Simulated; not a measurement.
# O interstitial in GaP: how the atoms around it move

An O interstitial in GaP, a crystal with space group F4̄3m: neutral, in a supercell of 55 atoms. The atoms were relaxed with r²SCAN.

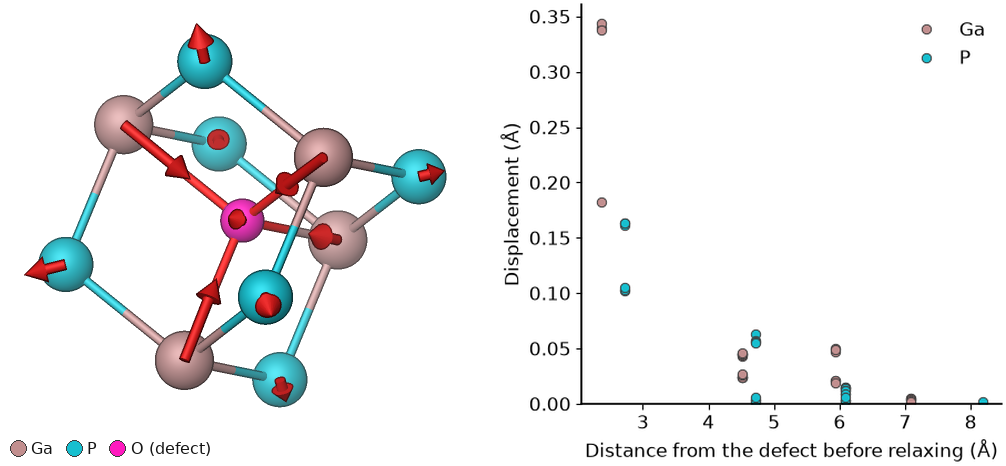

Left: the surroundings of the defect before relaxing, with arrows 4 times as long as the displacements. Right: how far each other atom moves.

The nearest neighbours of the O atom are four Ga. Their distance from it shrinks from 2.36 to 2.06 Å on average. They don't all do so alike: afterwards they lie between 1.99 and 2.27 Å away. The largest displacement of another atom is 0.34 Å; beyond 5.8 Å, half the shortest distance between a defect and its periodic image, no atom moves by more than 0.06 Å.

Run time: 14 min on 4 threads of Arm Neoverse V2, shared host (relaxation of atoms, r2SCAN, Ga27P27O, 55 atoms, k-mesh 2×2×2, cutoff 500 eV).
